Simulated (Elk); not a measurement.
# Which kernel shows the exciton? All-electron spectra of InP (F-43m), part 2 of 2

Wanted: ε₂ and ε(0) of InP (F-43m) at five levels, with cost.

Elk 11.2.3 (patched build); PBE with a scissors shift, linear response and BSE, all-electron APW+lo. Known limits of the many-body steps: not at the basis limit; coarse k mesh; bindings not settled in the k mesh.

So far. Step 7 (Bootstrap kernel): ε(0) = 12.02, tallest peak 30.0 at 5.27 eV. Step 8 (Adiabatic LDA kernel): ε(0) = 11.35, tallest peak 31.4 at 5.32 eV.

## 10. BSE

Level of this step: Bethe-Salpeter equation on PBE with a scissors shift, all-electron APW+lo (Elk).

Light makes an electron and a hole together. The Bethe-Salpeter equation adds their screened attraction and their exchange, in a window of bands around the gap.

The input, elk.in:

```
tasks
  185
  186
  187

xctype
  20

rgkmax
  8.5

gmaxvr
  18.0

lmaxapw
  10

lmaxo
  8

nxlo
  2

lorbcnd
  .true.

autolinengy
  .true.

tshift
  .false.

ngridk
  4 4 4

vkloff
  0.05 0.15 0.25

nempty
  10

swidth
  0.00551

scissor
  0.03665

gmaxrf
  2.5

wplot
  213 100 0
  0.0 0.3927

optcomp
  1 1
  2 2
  3 3

nvbse
  3

ncbse
  3

sppath
  './'

avec
  -0.0000000000 5.5451178538 5.5451178538
  5.5451178538 -0.0000000000 5.5451178538
  5.5451178538 5.5451178538 -0.0000000000

atoms
  2
  'In.in'
  1
  0.0000000000 0.0000000000 0.0000000000
  'P.in'
  1
  0.2500000000 0.2500000000 0.2500000000
```

On the command line:

```
$ OMP_NUM_THREADS=8 elk > log
```

Numbers of over 12 decimals in the logs are rounded to 6 here.

What it wrote:

```text
┌─────────────────────────────────┐
│ Elk code version 11.2.3 started │
└─────────────────────────────────┘

Info(readinput): the functional depends on the density's gradient
 muffin-tin radial points multiplied by    2.00000
 (not where nrmtscf is given)

┌────────────────────┐
│ Current task : 185 │
└────────────────────┘
Info(checkmt): changed muffin-tin radius of species 1 (In) from   2.6000 to   2.5741
Info(checkmt): changed muffin-tin radius of species 2 (P) from   2.2000 to   2.1781

Info(writehmlbse): setting up BSE Hamiltonian matrix
Info(hmlxbse): 1 of 64 k-points
Info(hmlxbse): 7 of 64 k-points
[... further progress lines ...]

Info(writehmlbse): BSE Hamiltonian matrix written to HMLBSE.OUT

┌────────────────────┐
│ Current task : 186 │
└────────────────────┘
Info(writeevbse): diagonalising the BSE Hamiltonian matrix

Info(writeevbse):
 BSE eigenvectors and eigenvalues written to EVBSE.OUT
 BSE eigenvalues written to EIGVAL_BSE.OUT

┌────────────────────┐
│ Current task : 187 │
└────────────────────┘

Info(dielectric_bse):
 dielectric tensor written to EPSILON_BSE_ij.OUT
 for components
  i = 1, j = 1
  i = 2, j = 2
  i = 3, j = 3

┌──────────────────┐
│ Elk code stopped │
└──────────────────┘
```

It took 24 s on 8 threads of Arm Neoverse V2, shared host; peak memory 0.25 GiB.

ε(0) = 12.92, tallest peak 33.6 at 3.16 eV; lowest state 1.944 eV.

The ε₂, BSE has structure finer than the step of the table below, so its rows give means over 1 eV, whole bins alone (the curve runs from 0 to 10.6 eV). Peaks (eV: height): 2.0: 16.1, 3.2: 33.6, 4.8: 29.5.

Broadening 0.15 eV; scissors 1.00 eV from TB09; shifted mesh; transition window only; mean of xx, yy and zz. Limits: finite bands, cutoff and mesh; coarse k mesh; exciton not shown settled in the k mesh. The ε₂, BSE by photon energy; means over each step:

```csv
photon energy (eV),"ε₂, BSE"
1,0.705
2,7.30
3,18.4
4,8.57
5,19.5
6,4.98
7,4.38
8,2.79
9,1.84
10,0.815
```

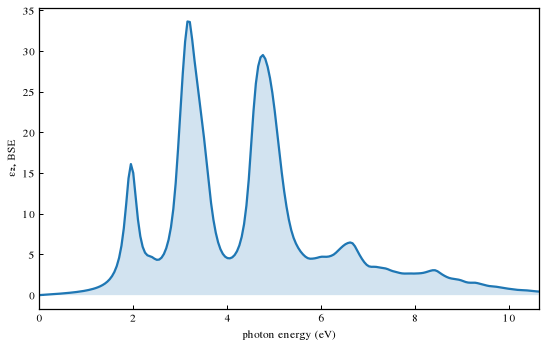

ε₂, BSE, plotted against photon energy.

## 11. BSE, triplet (no exchange term)

Edit elk.in of step 10 so:

```diff
@@ -65,2 +65,5 @@
 
+hxbse
+  .false.
+
 sppath
```

On the command line:

```
$ OMP_NUM_THREADS=8 elk > log
```

What it wrote:

```text
┌─────────────────────────────────┐
│ Elk code version 11.2.3 started │
└─────────────────────────────────┘

Info(readinput): the functional depends on the density's gradient
 muffin-tin radial points multiplied by    2.00000
 (not where nrmtscf is given)

┌────────────────────┐
│ Current task : 185 │
└────────────────────┘
Info(checkmt): changed muffin-tin radius of species 1 (In) from   2.6000 to   2.5741
Info(checkmt): changed muffin-tin radius of species 2 (P) from   2.2000 to   2.1781

Info(writehmlbse): setting up BSE Hamiltonian matrix
Info(hmldbse): 1 of 64 k-points
Info(hmldbse): 4 of 64 k-points
[... further progress lines ...]

Info(writehmlbse): BSE Hamiltonian matrix written to HMLBSE.OUT

┌────────────────────┐
│ Current task : 186 │
└────────────────────┘
Info(writeevbse): diagonalising the BSE Hamiltonian matrix

Info(writeevbse):
 BSE eigenvectors and eigenvalues written to EVBSE.OUT
 BSE eigenvalues written to EIGVAL_BSE.OUT

┌────────────────────┐
│ Current task : 187 │
└────────────────────┘

Info(dielectric_bse):
 dielectric tensor written to EPSILON_BSE_ij.OUT
 for components
  i = 1, j = 1
  i = 2, j = 2
  i = 3, j = 3

┌──────────────────┐
│ Elk code stopped │
└──────────────────┘
```

It took 17 s on 8 threads; peak memory 0.24 GiB.

The lowest triplet lies at 1.919 eV; without spin-orbit coupling triplets are dark, so no spectrum is read.

## 12. BSE, no direct term

Edit elk.in of step 11 so:

```diff
@@ -65,3 +65,3 @@
 
-hxbse
+hdbse
   .false.
```

On the command line:

```
$ OMP_NUM_THREADS=8 elk > log
```

What it wrote:

```text
┌─────────────────────────────────┐
│ Elk code version 11.2.3 started │
└─────────────────────────────────┘

Info(readinput): the functional depends on the density's gradient
 muffin-tin radial points multiplied by    2.00000
 (not where nrmtscf is given)

┌────────────────────┐
│ Current task : 185 │
└────────────────────┘
Info(checkmt): changed muffin-tin radius of species 1 (In) from   2.6000 to   2.5741
Info(checkmt): changed muffin-tin radius of species 2 (P) from   2.2000 to   2.1781

Info(writehmlbse): setting up BSE Hamiltonian matrix
Info(hmlxbse): 1 of 64 k-points
Info(hmlxbse): 4 of 64 k-points
[... further progress lines ...]

Info(writehmlbse): BSE Hamiltonian matrix written to HMLBSE.OUT

┌────────────────────┐
│ Current task : 186 │
└────────────────────┘
Info(writeevbse): diagonalising the BSE Hamiltonian matrix

Info(writeevbse):
 BSE eigenvectors and eigenvalues written to EVBSE.OUT
 BSE eigenvalues written to EIGVAL_BSE.OUT

┌────────────────────┐
│ Current task : 187 │
└────────────────────┘

Info(dielectric_bse):
 dielectric tensor written to EPSILON_BSE_ij.OUT
 for components
  i = 1, j = 1
  i = 2, j = 2
  i = 3, j = 3

┌──────────────────┐
│ Elk code stopped │
└──────────────────┘
```

Run time: 8.4 s. Hardware: 8 threads; peak memory 0.24 GiB.

ε(0) = 10.77, tallest peak 30.4 at 5.37 eV; lowest state 2.181 eV.

## 13. BSE, fewer transitions

Edit elk.in of step 12 so:

```diff
@@ -60,9 +60,6 @@
 nvbse
-  3
+  2
 
 ncbse
-  3
-
-hdbse
-  .false.
+  2
```

On the command line:

```
$ OMP_NUM_THREADS=8 elk > log
```

What it wrote:

```text
┌─────────────────────────────────┐
│ Elk code version 11.2.3 started │
└─────────────────────────────────┘

Info(readinput): the functional depends on the density's gradient
 muffin-tin radial points multiplied by    2.00000
 (not where nrmtscf is given)

┌────────────────────┐
│ Current task : 185 │
└────────────────────┘
Info(checkmt): changed muffin-tin radius of species 1 (In) from   2.6000 to   2.5741
Info(checkmt): changed muffin-tin radius of species 2 (P) from   2.2000 to   2.1781

Info(writehmlbse): setting up BSE Hamiltonian matrix
Info(hmlxbse): 1 of 64 k-points
Info(hmlxbse): 4 of 64 k-points
[... further progress lines ...]

Info(writehmlbse): BSE Hamiltonian matrix written to HMLBSE.OUT

┌────────────────────┐
│ Current task : 186 │
└────────────────────┘
Info(writeevbse): diagonalising the BSE Hamiltonian matrix

Info(writeevbse):
 BSE eigenvectors and eigenvalues written to EVBSE.OUT
 BSE eigenvalues written to EIGVAL_BSE.OUT

┌────────────────────┐
│ Current task : 187 │
└────────────────────┘

Info(dielectric_bse):
 dielectric tensor written to EPSILON_BSE_ij.OUT
 for components
  i = 1, j = 1
  i = 2, j = 2
  i = 3, j = 3

┌──────────────────┐
│ Elk code stopped │
└──────────────────┘
```

It took 18 s on 8 threads; peak memory 0.24 GiB; 2.2 min of CPU time.

ε(0) = 12.06, tallest peak 33.1 at 3.21 eV; lowest state 1.945 eV.

## 14. BSE, beyond Tamm-Dancoff

Edit elk.in of step 13 so:

```diff
@@ -60,6 +60,9 @@
 nvbse
-  2
+  3
 
 ncbse
-  2
+  3
+
+bsefull
+  .true.
```

On the command line:

```
$ OMP_NUM_THREADS=8 elk > log
```

What it wrote:

```text
┌─────────────────────────────────┐
│ Elk code version 11.2.3 started │
└─────────────────────────────────┘

Info(readinput): the functional depends on the density's gradient
 muffin-tin radial points multiplied by    2.00000
 (not where nrmtscf is given)

┌────────────────────┐
│ Current task : 185 │
└────────────────────┘
Info(checkmt): changed muffin-tin radius of species 1 (In) from   2.6000 to   2.5741
Info(checkmt): changed muffin-tin radius of species 2 (P) from   2.2000 to   2.1781

Info(writehmlbse): setting up BSE Hamiltonian matrix
Info(hmlxbse): 1 of 64 k-points
Info(hmlxbse): 7 of 64 k-points
[... further progress lines ...]

Info(writehmlbse): BSE Hamiltonian matrix written to HMLBSE.OUT

┌────────────────────┐
│ Current task : 186 │
└────────────────────┘
Info(writeevbse): diagonalising the BSE Hamiltonian matrix

Info(writeevbse):
 BSE eigenvectors and eigenvalues written to EVBSE.OUT
 BSE eigenvalues written to EIGVAL_BSE.OUT

┌────────────────────┐
│ Current task : 187 │
└────────────────────┘

Info(dielectric_bse):
 dielectric tensor written to EPSILON_BSE_ij.OUT
 for components
  i = 1, j = 1
  i = 2, j = 2
  i = 3, j = 3

┌──────────────────┐
│ Elk code stopped │
└──────────────────┘
```

Wall time 39 s (8 threads); peak memory 0.26 GiB.

ε(0) = 12.93, tallest peak 33.6 at 3.16 eV; lowest state 1.944 eV.

## 15. BSE, more valence bands than there are

Edit elk.in of step 14 so:

```diff
@@ -60,3 +60,3 @@
 nvbse
-  3
+  200
 
@@ -64,5 +64,2 @@
   3
-
-bsefull
-  .true.
```

On the command line:

```
$ OMP_NUM_THREADS=8 elk > log
```

What it wrote:

```text
┌─────────────────────────────────┐
│ Elk code version 11.2.3 started │
└─────────────────────────────────┘

Info(readinput): the functional depends on the density's gradient
 muffin-tin radial points multiplied by    2.00000
 (not where nrmtscf is given)

┌────────────────────┐
│ Current task : 185 │
└────────────────────┘
Info(checkmt): changed muffin-tin radius of species 1 (In) from   2.6000 to   2.5741
Info(checkmt): changed muffin-tin radius of species 2 (P) from   2.2000 to   2.1781

Error(genidxbse): not enough valence states, reduce nvbse
```

It took 0.48 s on 8 threads; peak memory 0.11 GiB.

The run stopped with an error after 0.48 s.

The program's words: Error(genidxbse): not enough valence states, reduce nvbse

The fault put into this input: more valence bands than there are.

## 16. The spectra together

All on the shifted 4×4×4 mesh, broadened by 0.15 eV. Times are wall times on 8 threads of Arm Neoverse V2, shared host, good to a factor of about two. BSE times leave out the screening step.

| level | ε(0) | tallest peak (eV) | height | lowest state (eV) | binding (eV) | time |
| --- | --- | --- | --- | --- | --- | --- |
| independent particles | 11.80 | 5.27 | 35.4 | - | - | 1.5 s |
| RPA with local fields | 11.20 | 5.32 | 30.1 | - | - | 3.2 s |
| bootstrap kernel | 12.02 | 5.27 | 30.0 | - | - | 3.7 s |
| adiabatic LDA kernel | 11.35 | 5.32 | 31.4 | - | - | 4.9 s |
| BSE | 12.92 | 3.16 | 33.6 | 1.944 | 0.220 | 24 s |
| BSE, triplet (no exchange term) | - | - | - | 1.919 | 0.244 | 17 s |
| BSE, no direct term | 10.77 | 5.37 | 30.4 | 2.181 | -0.017 | 8.4 s |
| BSE, fewer transitions | 12.06 | 3.21 | 33.1 | 1.945 | 0.219 | 18 s |
| BSE, beyond Tamm-Dancoff | 12.93 | 3.16 | 33.6 | 1.944 | 0.220 | 39 s |

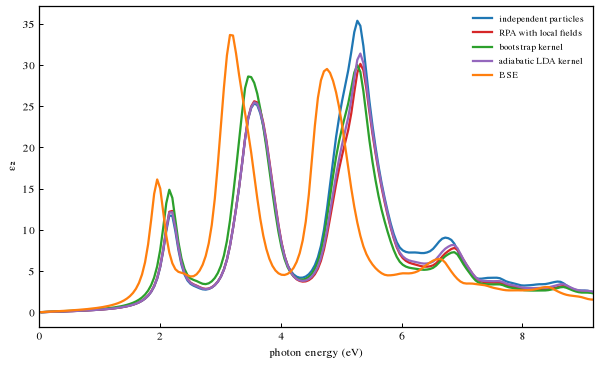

ε₂ at each level.

## 17. Outcome

| Quantity | Value |
| --- | --- |
| PBE gap | 0.69 eV |
| TB09 gap | 1.69 eV (loop not fully converged; the shift rests on it) |
| lowest exciton, BSE | 1.94 eV (not settled in the k mesh) |
| kernel nearest to BSE | bootstrap kernel |

Judged by the weight under ε₂ up to 1 eV above the direct gap, bootstrap kernel comes nearest to BSE (56 % of it); the others hold 46 % (RPA with local fields), 46 % (adiabatic LDA kernel) and 45 % (independent particles). BSE puts the lowest exciton at 1.94 eV, 0.22 eV under the least direct gap on this mesh; one mesh cell's Coulomb term is 0.25 eV, so the binding is not shown settled. Local fields lower ε(0) from 11.80 to 11.20. BSE gives 12.92 from its narrow window of bands, against 10.77 without the direct term. No kernel puts its tallest peak under the direct gap; smaller peaks under it are not judged by this test. The variant «triplet (no exchange term)» moves the lowest state by −0.025 eV. The variant «no direct term» moves the lowest state by +0.237 eV. The variant «fewer transitions» moves the lowest state by under 1 meV. The variant «beyond Tamm-Dancoff» moves the lowest state by under 1 meV. The mesh is coarse, so peak shapes are jagged and only trends between levels carry over. The shifted mesh breaks the symmetry, so axes that should agree can differ.

[Paths, hosts, dates, memory and timing lines, banners, echoed tables and standing remarks are left out of the program output.]

[Logs are printed without paths, hosts, clocks, repeated set-up lines and the standing remarks that a program may print on its own settings, such as how far it seeks lower states.]

[Runs of the session that timed out or met a known fault of the program may be left out.]

[Hosts, paths, dates, database ids (printed as entryN), source tags and the programs' standing remarks are cut or masked in the printed files.]
